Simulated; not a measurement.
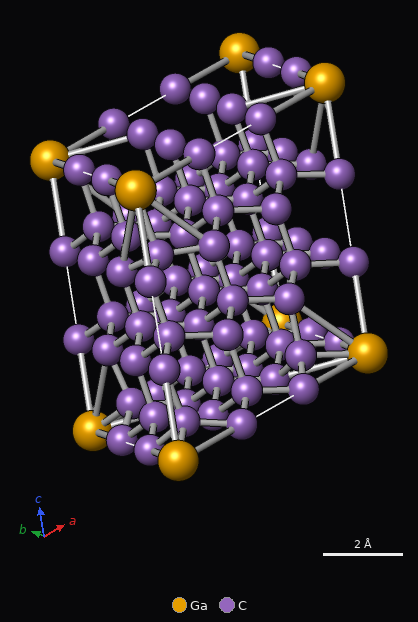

Figure 1. The structure (ball-and-stick view of the cell of the calculation, seen slightly off an axis).

## GaC$_{53}$: field-gradient calculation (part 1 of 3)

- system: GaC$_{53}$ (defect cell, 54 atoms in the cell)
- method: DFT, PBE, plane waves, PAW, spin-polarised

## Input file
```yaml
crystal:
  lattice:
    - [0.0, 5.35011, 5.35011]
    - [5.35011, 0.0, 5.35011]
    - [5.35011, 5.35011, 0.0]
  atoms:
    - { symbol: Ga, position: [3.56847e-05, 3.56847e-05, 0.0002619757], spin: 1.0 }
    - { symbol: C, position: [0.0013568111, 0.0013568111, 0.3360942423] }
    - { symbol: C, position: [0.001349983, 0.001349983, 0.6617702015] }
    - { symbol: C, position: [0.0013448105, 0.3358425903, 0.0016164629] }
    - { symbol: C, position: [-0.0005978232, 0.3335189993, 0.3338532942] }
    - { symbol: C, position: [0.0013292831, 0.3358336099, 0.6618128873] }
    - { symbol: C, position: [0.0013320859, 0.6615325251, 0.0015952585] }
    - { symbol: C, position: [0.0013337492, 0.6615495697, 0.3360932535] }
    - { symbol: C, position: [0.0003631348, 0.6665523624, 0.6668360601] }
    - { symbol: C, position: [0.3358425903, 0.0013448105, 0.0016164629] }
    - { symbol: C, position: [0.3335189993, -0.0005978232, 0.3338532942] }
    - { symbol: C, position: [0.3358336099, 0.0013292831, 0.6618128873] }
    - { symbol: C, position: [0.3335303125, 0.3335303125, -0.0003036597] }
    - { symbol: C, position: [0.3335229078, 0.3335229078, 0.3338676985] }
    - { symbol: C, position: [0.3335182625, 0.3335182625, 0.6667792531] }
    - { symbol: C, position: [0.3358223553, 0.6615739203, 0.0015898918] }
    - { symbol: C, position: [0.3335287852, 0.6664755046, 0.3338257876] }
    - { symbol: C, position: [0.3335214794, 0.6664822185, 0.6667712851] }
    - { symbol: C, position: [0.6615325251, 0.0013320859, 0.0015952585] }
    - { symbol: C, position: [0.6615495697, 0.0013337492, 0.3360932535] }
    - { symbol: C, position: [0.6665523624, 0.0003631348, 0.6668360601] }
    - { symbol: C, position: [0.6615739203, 0.3358223553, 0.0015898918] }
    - { symbol: C, position: [0.6664755046, 0.3335287852, 0.3338257876] }
    - { symbol: C, position: [0.6664822185, 0.3335214794, 0.6667712851] }
    - { symbol: C, position: [0.6665481886, 0.6665481886, 0.0006355017] }
    - { symbol: C, position: [0.6664726565, 0.6664726565, 0.3338235245] }
    - { symbol: C, position: [0.6665471553, 0.6665471553, 0.6668521164] }
    - { symbol: C, position: [0.0959643358, 0.0959643358, 0.096269076] }
    - { symbol: C, position: [0.0826227787, 0.0826227787, 0.4176717765] }
    - { symbol: C, position: [0.0959418808, 0.0959418808, 0.7123825692] }
    - { symbol: C, position: [0.0826404932, 0.4173242722, 0.0829598557] }
    - { symbol: C, position: [0.0826412058, 0.4173422469, 0.4176664785] }
    - { symbol: C, position: [0.0841460105, 0.4164098944, 0.7500158264] }
    - { symbol: C, position: [0.095982339, 0.7119856697, 0.096276822] }
    - { symbol: C, position: [0.084168385, 0.7497168088, 0.4167157969] }
    - { symbol: C, position: [0.0841550526, 0.749719145, 0.7499840211] }
    - { symbol: C, position: [0.4173242722, 0.0826404932, 0.0829598557] }
    - { symbol: C, position: [0.4173422469, 0.0826412058, 0.4176664785] }
    - { symbol: C, position: [0.4164098944, 0.0841460105, 0.7500158264] }
    - { symbol: C, position: [0.4173102146, 0.4173102146, 0.0829954507] }
    - { symbol: C, position: [0.416761384, 0.416761384, 0.4170690914] }
    - { symbol: C, position: [0.4167557272, 0.4167557272, 0.7500299401] }
    - { symbol: C, position: [0.4164266712, 0.7497201368, 0.0844424633] }
    - { symbol: C, position: [0.4167610142, 0.7497266894, 0.4170559624] }
    - { symbol: C, position: [0.4164230888, 0.7497216826, 0.7499961148] }
    - { symbol: C, position: [0.7119856697, 0.095982339, 0.096276822] }
    - { symbol: C, position: [0.7497168088, 0.084168385, 0.4167157969] }
    - { symbol: C, position: [0.749719145, 0.0841550526, 0.7499840211] }
    - { symbol: C, position: [0.7497201368, 0.4164266712, 0.0844424633] }
    - { symbol: C, position: [0.7497266894, 0.4167610142, 0.4170559624] }
    - { symbol: C, position: [0.7497216826, 0.4164230888, 0.7499961148] }
    - { symbol: C, position: [0.7497059846, 0.7497059846, 0.0844355643] }
    - { symbol: C, position: [0.7497053553, 0.7497053553, 0.416721456] }
    - { symbol: C, position: [0.7500004103, 0.7500004103, 0.7502891912] }
magnetization:
  spin_polarized: true
kpoints:
  mp_grid: { grid: [3, 3, 3] }
scf:
  occupations: { method: fermi_dirac, width: 0.01 }
hamiltonian:
  xc: pbe
  pseudopotentials: { kind: paw }
output:
  forces: true
  stress: true
  populations: true
  efg: { quadrupole_moments_barn: { Ga: 0.107 }, contact_densities: true }
basis:
  ecutwfc: "22.0 Ry"
```

Run on 4 threads of Arm Neoverse V2, 24 GiB of memory available, shared host.

Launched with:
```bash
dft run input.yaml --threads 4 --pin off --max-ram 8192MiB --backend cpu --events-out ev --progress --plain --runs-dir out
```

## Output
```
Warning: basis.ecutwfc = 299.325248705868 eV is below the records' recommended 420 eV, and the density's cutoff is lower with it unless basis.ecutrho_ratio is high enough to keep the records' density cutoff: compare with a run at a higher cutoff
Engine: dft, aarch64-unknown-linux-gnu
Pseudopotentials: kind: paw
Pseudopotential: Ga, paw, valence charge 13, recommended cutoff 420 eV (normal), Ga.paw
Pseudopotential: C, paw, valence charge 4, recommended cutoff 420 eV (normal), C.paw
Functional definition: PBE
  parameter kappa = 0.804
  parameter beta = 0.06672455060314922
  exchange = pbe_x(kappa = kappa, mu = beta*pi^2/3)
  correlation = pbe_c(beta = beta)
Crystal: 54 atoms, lattice volume = 306.280 Å³
Basis set: ecut = 299.325248705868 eV, 3647 PW (Γ), exchange–correlation on 90×90×90 points (8 copies of the dense FFT grid, shifted against one another)
Bands: 167, of which v1, the nominal top of the filled ones, is band 113 counted from 1 (112 counted from 0)
Symmetry: 2 space group operations
Space group: Cm (ITA 8), of the structure as read, at distance tolerance 6.7e-5 Å
Magnetic group: BNS 8.32 (UNI 39), of the structure as read, at distance tolerance 6.7e-5 Å
k-points: 10 of 27 (time reversal used)
Non-local potential: Ga, projectors of the file, l = 0: 2, l = 1: 2, l = 2: 3, l = 3: 1
Non-local potential: C, projectors of the file, l = 0: 2, l = 1: 2, l = 2: 1
PAW form: soft (Blöchl's): semilocal exchange-correlation on the pseudo side does not see the compensation charge
PAW one-centre angular grid: Ga, 590 points (default); XC on 64 Gauss nodes
PAW one-centre angular grid: C, 110 points (default); XC on 64 Gauss nodes
Initial density: superposition of atomic densities (chi_scale 0.1, normalization cell, long waves kept (reshape's long-wave potential 0.22 eV rms))
Starting moments: Σ|m| = 1 μB on 1 of 54 sites
Initial wavefunctions: pseudopotential atomic-orbital guess
Functional: x = pbe(κ = 0.804, μ = 0.2195149727645171), c = pbe(β = 0.06672455060314922)
SCF iter   1: F=—  HF=-17077.127833 eV  |F-HF|=—  |Δ(HF+E_count)|=         —  Δρ=7.88e-2 (↑7.39e-2 ↓7.88e-2)  dr2=5.32e1  dr2_m=2.05e0  M=0.300 μB ∫|m|=0.300 μB  β_m=0.30  ethr=3.10e-3  ⟨swp⟩=5.0  Hψ=13362  notcnv=0  defer=562
preconditioner: auto → Kerker (q_TF=auto, 2.592 Å⁻¹)  [metal: Δε(μ)=0.019 eV  Ē_g=17.573 eV  σ=0.010 eV  W_gap=0.37  n_scr=88 (ndim 8)  ℏωp=31.8 eV  f_vac=0.000  D(μ)=18.81/eV (n_scr^D=180)]
spin=Collinear: Kerker preconditioning applied to the charge; magnetization (m = ρ↑ − ρ↓) channel mixes plain (no charge-response kernel on spin).
SCF iter   2: F=—  HF=-17070.672784 eV  |F-HF|=—  |Δ(HF+E_count)|=    6.46e0  Δρ=5.83e-2 (↑5.57e-2 ↓5.83e-2)  dr2=3.15e1  dr2_m=1.01e0  M=0.337 μB ∫|m|=0.338 μB  β_m=0.30  ethr=3.10e-3  ⟨swp⟩=3.0  Hψ=6269  notcnv=0  defer=925
SCF iter   3: F=—  HF=-17060.430321 eV  |F-HF|=—  |Δ(HF+E_count)|=    1.02e1  Δρ=1.89e-2 (↑1.89e-2 ↓1.63e-2)  dr2=1.45e0  dr2_m=4.92e-1  M=0.389 μB ∫|m|=0.389 μB  β_m=0.30  ethr=3.10e-3  ⟨swp⟩=3.6  Hψ=5017  notcnv=0  defer=925
SCF iter   4: F=—  HF=-17060.624024 eV  |F-HF|=—  |Δ(HF+E_count)|=   1.94e-1  Δρ=1.22e-2 (↑1.22e-2 ↓1.20e-2)  dr2=7.00e-1  dr2_m=2.47e-1  M=0.394 μB ∫|m|=0.395 μB  β_m=0.30  ethr=6.46e-4  ⟨swp⟩=2.0  Hψ=5893  notcnv=0  defer=926
SCF iter   5: F=—  HF=-17060.839427 eV  |F-HF|=—  |Δ(HF+E_count)|=   2.15e-1  Δρ=7.85e-3 (↑6.33e-3 ↓7.85e-3)  dr2=1.97e-1  dr2_m=1.23e-1  M=0.398 μB ∫|m|=0.399 μB  β_m=0.30  ethr=3.11e-4  ⟨swp⟩=2.0  Hψ=4643  notcnv=0  defer=926
SCF iter   6: F=—  HF=-17060.826139 eV  |F-HF|=—  |Δ(HF+E_count)|=   1.33e-2  Δρ=5.50e-3 (↑5.50e-3 ↓4.28e-3)  dr2=5.62e-2  dr2_m=6.08e-2  M=0.402 μB ∫|m|=0.404 μB  β_m=0.30  ethr=8.77e-5  ⟨swp⟩=2.4  Hψ=4526  notcnv=0  defer=926
SCF iter   7: F=—  HF=-17060.806248 eV  |F-HF|=—  |Δ(HF+E_count)|=   1.99e-2  Δρ=3.46e-3 (↑3.46e-3 ↓3.46e-3)  dr2=1.52e-2  dr2_m=3.06e-2  M=0.404 μB ∫|m|=0.407 μB  β_m=0.30  ethr=2.50e-5  ⟨swp⟩=2.1  Hψ=5318  notcnv=0  defer=926
Mixer restart at iter 7: flushing history
spin-set hold released at iteration 7 (site moments contracting): the magnetisation degrees of freedom join the quasi-Newton model from the next iteration; the mixer history was flushed
SCF iter   8: F=—  HF=-17060.810625 eV  |F-HF|=—  |Δ(HF+E_count)|=   4.38e-3  Δρ=2.48e-3 (↑2.44e-3 ↓2.48e-3)  dr2=9.98e-3  dr2_m=1.54e-2  M=0.405 μB ∫|m|=0.409 μB  β_m=0.65  ethr=6.77e-6  ⟨swp⟩=1.1  Hψ=3066  notcnv=0  defer=926
preconditioner: auto → Resta (q_TF=auto, 2.592 Å⁻¹)  ε∞=4.4  [insulator: Δε(μ)=0.067 eV  Ē_g=17.298 eV  σ=0.010 eV  W_gap=0.63  n_scr=88 (ndim 8)  ℏωp=31.8 eV  f_vac=0.000  D(μ)=12.80/eV (n_scr^D=112)  ε∞_Penn≈4.4]
spin=Collinear: Resta preconditioning applied to the charge; magnetization (m = ρ↑ − ρ↓) channel mixes plain (no charge-response kernel on spin).
SCF iter   9: F=—  HF=-17060.814618 eV  |F-HF|=—  |Δ(HF+E_count)|=   3.99e-3  Δρ=1.89e-4 (↑1.64e-4 ↓1.89e-4)  dr2=4.90e-4  dr2_m=1.30e-5  M=0.407 μB ∫|m|=0.414 μB  β_m=0.81  ethr=4.43e-6  ⟨swp⟩=2.5  Hψ=4285  notcnv=0  defer=926
SCF iter  10: F=—  HF=-17060.814618 eV  |F-HF|=—  |Δ(HF+E_count)|=   4.61e-7  Δρ=1.13e-4 (↑1.13e-4 ↓8.13e-5)  dr2=9.89e-5  dr2_m=4.44e-6  M=0.407 μB ∫|m|=0.415 μB  β_m=0.75  ethr=2.18e-7  ⟨swp⟩=2.0  Hψ=4436  notcnv=0  defer=926
SCF iter  11: F=—  HF=-17060.815074 eV  |F-HF|=—  |Δ(HF+E_count)|=   4.56e-4  Δρ=5.76e-5 (↑5.76e-5 ↓3.18e-5)  dr2=2.65e-5  dr2_m=1.47e-6  M=0.407 μB ∫|m|=0.416 μB  β_m=0.67  ethr=4.40e-8  ⟨swp⟩=2.0  Hψ=4444  notcnv=0  defer=926
SCF iter  12: F=—  HF=-17060.815072 eV  |F-HF|=—  |Δ(HF+E_count)|=   2.46e-6  Δρ=1.51e-5 (↑1.51e-5 ↓1.15e-5)  dr2=1.75e-6  dr2_m=9.74e-8  M=0.407 μB ∫|m|=0.416 μB  β_m=0.61  ethr=1.18e-8  ⟨swp⟩=2.0  Hψ=4267  notcnv=0  defer=926
SCF iter  13: F=—  HF=-17060.815072 eV  |F-HF|=—  |Δ(HF+E_count)|=   1.55e-7  Δρ=5.00e-6 (↑5.00e-6 ↓4.47e-6)  dr2=1.38e-7  dr2_m=9.70e-9  M=0.407 μB ∫|m|=0.416 μB  β_m=0.66  ethr=7.76e-10  ⟨swp⟩=2.0  Hψ=4425  notcnv=0  defer=926
SCF iter  14: F=—  HF=-17060.815072 eV  |F-HF|=—  |Δ(HF+E_count)|=   1.13e-7  Δρ=1.74e-6 (↑1.74e-6 ↓1.65e-6)  dr2=1.81e-8  dr2_m=1.64e-9  M=0.407 μB ∫|m|=0.416 μB  β_m=0.74  ethr=4.44e-11  ⟨swp⟩=13.8  Hψ=19138  notcnv=0
SCF iter  15: F=-17060.815072 eV  HF=-17060.815072 eV  |F-HF|=3.64e-10  |Δ(HF+E_count)|=   1.90e-8  Δρ=3.50e-7 (↑3.47e-7 ↓3.50e-7)  dr2=7.90e-10  dr2_m=1.14e-10  M=0.407 μB ∫|m|=0.416 μB  ethr=8.07e-12  ⟨swp⟩=3.1  Hψ=6857  notcnv=0
SCF 1 converged in 15 iterations: F = -17060.815072 eV  dr2 = 7.90e-10
  greatest PAW one-centre occupation: 0.994 electrons in one spin orbital (limit 2), on the Ga atom at site 0 (counted from 0), in its partial waves of l = 2
```

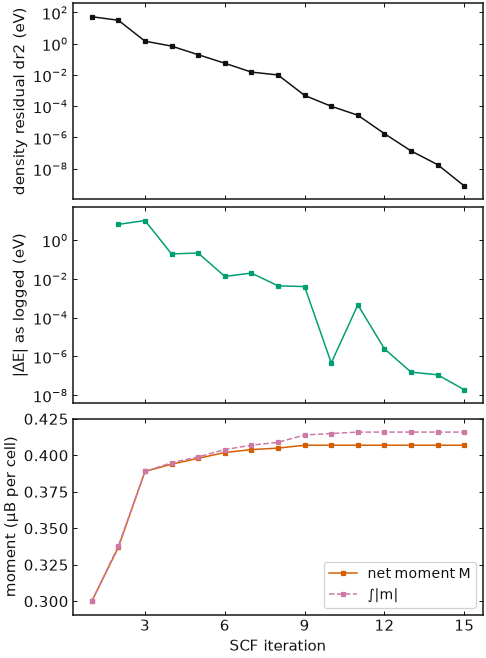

Figure 2. Convergence of the self-consistent field: density residual dr2, size of the energy change and magnetic moment against the SCF iteration. The residual falls at every step. The net moment goes from 0.3 to 0.4 μB per cell.

```
SCF converged after 15 iterations
Magnetization: 0.4069 μB (112.7034 up, 112.2966 down)
Absolute magnetization: 0.4158 μB (∫|ρ↑−ρ↓|, with the PAW one-centre terms)
Spin contamination: 0.0002 ħ² per cell (⟨S²⟩ above its minimum at these occupations)
Per-site moments (μB) at R_I (Å): [(0.015464088732407183, 0.7335741239619163), (0.003646135545071192, 0.6162750039645047), (0.003652588955422702, 0.6161975649784459), (0.0034108350265545134, 0.6164167140721265), (-0.00016736889718628364, 0.6362560735485812), (0.003368017408657281, 0.6164650293917231), (0.0034595198632068687, 0.6162234517609968), (0.003409079615439609, 0.6163126124153301), (0.00033838154933011385, 0.6373558712882291), (0.003410835026554443, 0.6164167140721265), (-0.00016736889718635013, 0.6362560735485812), (0.003368017408657212, 0.6164650293917231), (-0.00014591929307537777, 0.6362329134464663), (-0.0001415806547429051, 0.6362633567904117), (-1.276574537092452e-5, 0.6354836365897225), (0.0031599919013472967, 0.616383471680627), (-6.631159545397801e-6, 0.6354534282701899), (-5.380219945944939e-6, 0.6354674265709714), (0.0034595198632068227, 0.6162234517609968), (0.0034090796154395736, 0.6163126124153301), (0.0003383815493300841, 0.6373558712882291), (0.0031599919013473197, 0.616383471680627), (-6.631159545375641e-6, 0.6354534282701899), (-5.380219945954046e-6, 0.6354674265709714), (0.00034343450321739776, 0.6373788133444126), (7.754245702145219e-7, 0.6354608736912972), (0.00034469472024310847, 0.6374002645699435), (0.02717124280103735, 0.6162750039645047), (0.008504698676544197, 0.6220440676884269), (0.026758576528977195, 0.6161975649784459), (0.008158515854484764, 0.6221008464525932), (0.008085629139327127, 0.6221662360068471), (0.0012054977565406305, 0.6354836365897225), (0.024732381011635662, 0.6162234517609968), (0.0011328880379098604, 0.6354534282701899), (0.001117631609406052, 0.635468724927065), (0.008158515854484731, 0.6221008464525932), (0.008085629139327113, 0.6221662360068471), (0.0012054977565406258, 0.6354836365897225), (0.007740237825774971, 0.6224650816163185), (0.0012342602203783643, 0.6362633567904117), (0.001224316722943601, 0.6362329134464663), (0.0011390807231420413, 0.6355118455829157), (0.0011756744182675888, 0.6362560735485812), (0.0011241751528957443, 0.6354674265709714), (0.02473238101163565, 0.6162234517609968), (0.0011328880379098776, 0.6354534282701899), (0.001117631609406042, 0.635468724927065), (0.0011390807231420215, 0.6355118455829157), (0.0011756744182676007, 0.6362560735485812), (0.00112417515289574, 0.6354674265709714), (0.0010475118910038717, 0.6355236043087018), (0.0010476885968211443, 0.6354608736912972), (-7.004402987985001e-6, 0.6379586051498276)]
Free energy (F): -17060.815072 eV
Harris-Foulkes:  -17060.815072 eV  (|F-HF|=3.64e-10)
Internal energy: -17060.811389 eV  (E = F + TS)
E sigma→0 (E₀):  -17060.813231 eV
Entropy (-TS):   -0.003682 eV (-0.068 meV/atom)
Fermi energy:    14.347520 eV
--- Per-component energies (eV) ---
  E_band       = 1024.335868
  E_kinetic    = 5067.216942
  E_local      = -5077.816689  (includes V_loc(G=0)·N_el)
  E_nonlocal   = 1811.299461
  E_hartree    = 1632.034253
  E_xc         = -2673.104461
  E_vxc        = -3292.278384  (∫ρ·V_xc dr)
  E_paw        = -7234.957957  (= ΣΔE_a)
  E_vpaw       = -748.154441  (= ΣTr[D̂ρ^β])
  E_aug_tail   = 0.000229  (compensation charges beyond the density's cutoff)
  E_ewald      = -10585.483167
  E_smearing   = -0.003682  (= −TS)
  E_closure    = 0.000000  (closes the sum)
  Σ components = -17060.815072   (vs F -17060.815072, Δ=0.00e0)
```

The run behind this (54 atoms in its input) took 54 s (wall time) on 4 threads of Arm Neoverse V2. The machine was shared, so the time is rough. The program was a development build.
